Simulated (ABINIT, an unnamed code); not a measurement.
# CsHgF3 (Pm-3m): Bethe-Salpeter spectra with ABINIT, part 3 of 3

Wanted: excitons and ε₂ of CsHgF3 (Pm-3m), with cost.

ABINIT 10.8.3 and the unnamed code; LDA and many-body steps on it, plane waves. Known limits of the many-body steps: not at the basis limit; d shell near the gap, gap tends to lie low; no spin-orbit coupling; coarse k mesh; bindings not settled in the k mesh.

So far. Step 12 (Empty states on the mesh, 4×4×4 mesh, 42 bands): On this mesh the gap is 0.697 eV.

**14. First band above the last**

Level of this step: Bethe-Salpeter equation on LDA with a scissors shift, plane waves, norm-conserving pseudopotentials (ABINIT).

File run.abi:

```
acell 3*1.0 Angstrom
rprim 
  4.570000000000 0.000000000000 0.000000000000
  0.000000000000 4.570000000000 0.000000000000
  0.000000000000 0.000000000000 4.570000000000
ntypat 3
znucl 55 80 9
natom 5
typat 1 2 3 3 3
xred 
  0.000000000000 0.000000000000 0.000000000000
  0.500000000000 0.500000000000 0.500000000000
  0.000000000000 0.500000000000 0.500000000000
  0.500000000000 0.000000000000 0.500000000000
  0.500000000000 0.500000000000 0.000000000000
pp_dirpath "pseudos"
pseudos "Cs.upf, Hg.upf, F.upf"
ecut 36
ngkpt 2 2 2
nshiftk 1
shiftk 0 0 0
kptopt 1
chksymbreak 0
istwfk *1
occopt 1
irdwfk 1
optdriver 99
bs_calctype 1
mbpt_sciss 2.124 eV
bs_loband 28
nband 27
bs_exchange_term 1
bs_coulomb_term 11
bs_coupling 0
bs_algorithm 1
bs_freq_mesh 0 8 0.05 eV
zcut 0.15 eV
ecuteps 3.6
ecutwfn 18
inclvkb 2
irdscr 1
indata_prefix "in"
outdata_prefix "out"
tmpdata_prefix "tmp"
```

Launch:

```bash
OMP_NUM_THREADS=1 mpirun -n 4 abinit run.abi > log
```

Numbers of over 12 decimals in the logs are rounded to 6 here.

What it wrote:

```text
.Version 10.8.3 of ABINIT. v10.8.2 released Aug 2026.

 Symmetries : space group Pm -3 m (#221); Bravais cP (primitive cubic)
================================================================================
 Values of the parameters that define the memory need of the present run
     intxc =       0    ionmov =       0      iscf =       7    lmnmax =       8
     lnmax =       8     mgfft =      36  mpssoang =       4    mqgrid =    3001
     natom =       5  nloc_mem =       1    nspden =       1   nspinor =       1
    nsppol =       1      nsym =      48    n1xccc =    2501    ntypat =       3
    occopt =       1   xclevel =       1
-    mband =          27        mffmem =           1         mkmem =           1
       mpw =        2373          nfft =       46656          nkpt =           4
================================================================================
  Rough estimation (10% accuracy) of disk space for files :
================================================================================

--------------------------------------------------------------------------------
------------- Echo of variables that govern the present computation ------------
--------------------------------------------------------------------------------
 -outvars: echo values of preprocessed input variables --------
            acell      1.8897261259E+00  1.8897261259E+00  1.8897261259E+00 Bohr

     bs_algorithm           1
     bs_freq_mesh      0.00000000E+00  2.93994577E-01  1.83746611E-03 Hartree
        bs_loband          28
      chksymbreak           0
             ecut      1.80000000E+01 Hartree
          ecuteps      3.60000000E+00 Hartree
          ecutwfn      1.80000000E+01 Hartree
-          fftalg         312
           irdscr           1
[...]
Together with 48 symmetry operations and time-reversal symmetry
 yields     8 points in the full Brillouin Zone.

 vcoul_init : cutoff-mode = AUXILIARY_FUNCTION
 q-points for optical limit:   1
     1)      0.000010    0.000020    0.000030
 setmesh: FFT mesh size selected  =    24x   24x   24
          total number of points  =        13824

 ==== Fundamental parameters for the solution of the Bethe-Salpeter equation: ====
 Algorithm: Direct diagonalization.
 Dimension of the v, W matrices,  npweps  = 203
 Cutoff for the wavefunctions,    npwwfn  = 2373
 Number of k-points in the IBZ,   nkibz   = 4
 Highest empty band included,     nband   = 27
 === Spin UP ===
 Number of resonant transitions          0
 Lowest occupied state                   28
 Highest occupied state                  25
 Lowest unoccupied state                 26
 Highest unoccupied state                27
 Minimum frequency [eV]           Emin    =   0.00
 Maximum frequency [eV]           Emax    =   8.00
 Frequency step [eV]              dE      =   0.05
 Lorentzian broadening [eV]       eta     =   0.15
 RPA L0 with KS energies and KS wavefunctions
 Scissors operator energy [eV] =          2.12
 Local fields effects (v term) included
 Excitonic effects (W term) included
 Full W_GG' included
 W is read from an external SCR file
 Resonant-only calculation (Hermitian case)

 Calculating epsilon_Macro(q-->0,w), along the following directions:
 q = (  1.374470  0.000000  0.000000) [r.l.u.]
 q = (  0.000000  1.374470  0.000000) [r.l.u.]
 q = (  0.000000  0.000000  1.374470) [r.l.u.]
 q = (  1.374470  0.000000  0.000000) [r.l.u.]
 q = (  0.000000  1.374470  0.000000) [r.l.u.]
 q = (  0.000000  0.000000  1.374470) [r.l.u.]
 Number of electrons calculated from density =   49.9415; Expected =   50.0000
 average of density, n =  0.077538
 r_s =    1.4548
 omega_plasma =   26.8605 [eV]

. Writing resonant excitonic Hamiltonian on file out_BSR; file size=   0.00 [Gb].

--- !ERROR
message: |
    Wrong number of transitions: my_hsize= 0

--- !ERROR
message: |
    Wrong number of transitions: my_hsize= 0

--- from the log ---
Wrong number of transitions: my_hsize= 0
```

The run stopped with an error.

The program's words: Wrong number of transitions: my_hsize= 0

The fault put into this input: a window without a filled band.

**15. The runs together**

```
                           run   mesh  transitions  broadening (eV)  direct gap (eV)  lowest state (eV)  binding (eV)  mesh cell's term (eV)  tallest peak (eV)  height
                      excitons  2×2×2          224             0.15            4.706              3.465         1.241                  1.345               3.50    6.09
    triplet (no exchange term)  2×2×2          128             0.15            4.706              3.442         1.264                  1.345                  -       -
           beyond Tamm-Dancoff  2×2×2          128             0.15            4.706              3.470         1.236                  1.345               3.45    6.11
               model screening  2×2×2          224             0.15            4.706                  -             -                  1.325               3.50    6.39
denser, shifted k mesh (4×4×4)  4×4×4         1792             0.15            4.888                  -             -                  0.663               5.10    5.38
denser, shifted k mesh (4×4×4)  4×4×4         1792             0.15            4.888                  -             -                  0.663               5.10    5.38
```

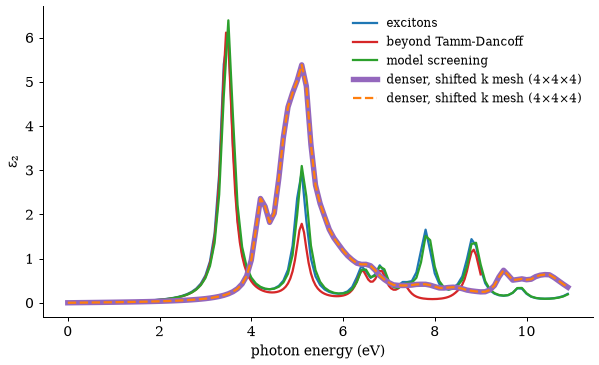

The spectra of the runs.

**16. What came out**

- excitons: lowest state 3.465 eV (not settled in the k mesh)
- triplet (no exchange term): lowest state 3.442 eV (not settled in the k mesh)
- beyond Tamm-Dancoff: lowest state 3.470 eV (not settled in the k mesh)
- model screening: tallest peak 3.5 eV
- denser, shifted k mesh (4×4×4): tallest peak 5.1 eV
- denser, shifted k mesh (4×4×4): tallest peak 5.1 eV

What this shows: On the 2×2×2 mesh the lowest exciton lies at 3.465 eV, 1.241 eV below the direct gap; one cell of the mesh carries a screened Coulomb term of 1.34 eV, so this binding is not shown settled. The rigid shift leaves the direct gap −0.62 eV from the G0W0 value, so all exciton energies with it are off by about as much; bindings are little touched. Triplet (no exchange term), against «excitons (2×2×2)»: the lowest state moves by −0.023 eV (keys changed: bs_loband, bs_exchange_term and bs_freq_mesh). Triplets are dark. Beyond Tamm-Dancoff, against «excitons (2×2×2)»: the lowest state stays within 0.01 eV (keys changed: bs_loband, bs_coupling and bs_freq_mesh). Model screening, against «excitons (2×2×2)»: the tallest peak stays (keys changed: bs_coulomb_term, bs_algorithm, irdscr, mdf_epsinf, irdden, bs_haydock_niter and bs_haydock_tol). Denser, shifted k mesh (4×4×4), against «model screening (2×2×2)»: the tallest peak goes from 3.50 eV to 5.10 eV (keys changed: ngkpt, shiftk, kptopt and ecuteps). Denser, shifted k mesh (4×4×4), against «denser, shifted k mesh (4×4×4)»: the tallest peak stays. For «beyond Tamm-Dancoff» the program prints the energy to 0.01 eV alone, so further digits and smaller shifts mean nothing. A rigid shift treats all transitions alike. In the G0W0 table the openings from the upper filled bands to the empty bands at the same k run from +2.12 to +2.94 eV (median +2.52), where the shift is +2.12 eV, so peaks stand off by such differences. Lines within a few meV of each other can be one level split by numerical noise, or distinct levels. Screening is static and electronic alone, and only transitions inside the band window count. The 2×2×2 mesh is coarse for this cell, which bears on the long-range parts of exchange and screening. A d shell, filled or nearly so, lies near the gap. One-shot GW converges very slowly in bands there, not always from below, and on a semilocal start the gap tends to come out low; starts rich in exact exchange can overshoot instead. The many-body steps are scalar-relativistic: spin-orbit coupling is not in them.

[Paths, hosts, dates, memory and timing lines, banners, echoed tables and standing remarks are left out of the program output.]

[Logs are printed without paths, hosts, clocks, repeated set-up lines and the standing remarks that a program may print on its own settings, such as how far it seeks lower states.]

[Runs of the session that timed out or met a known fault of the program may be left out.]

[Hosts, paths, dates, database ids (printed as entryN), source tags and the programs' standing remarks are cut or masked in the printed files.]

[G0W0 gaps are taken among the corrected bands and points alone; a level outside them can change the order at an edge.]

[Where the unnamed code stands beside ABINIT at settings called matched, ABINIT's density can come from a denser mesh and the files from another edition; pairs whose starting gaps differed by over 0.03 eV were left out, so agreement reads better than it is.]
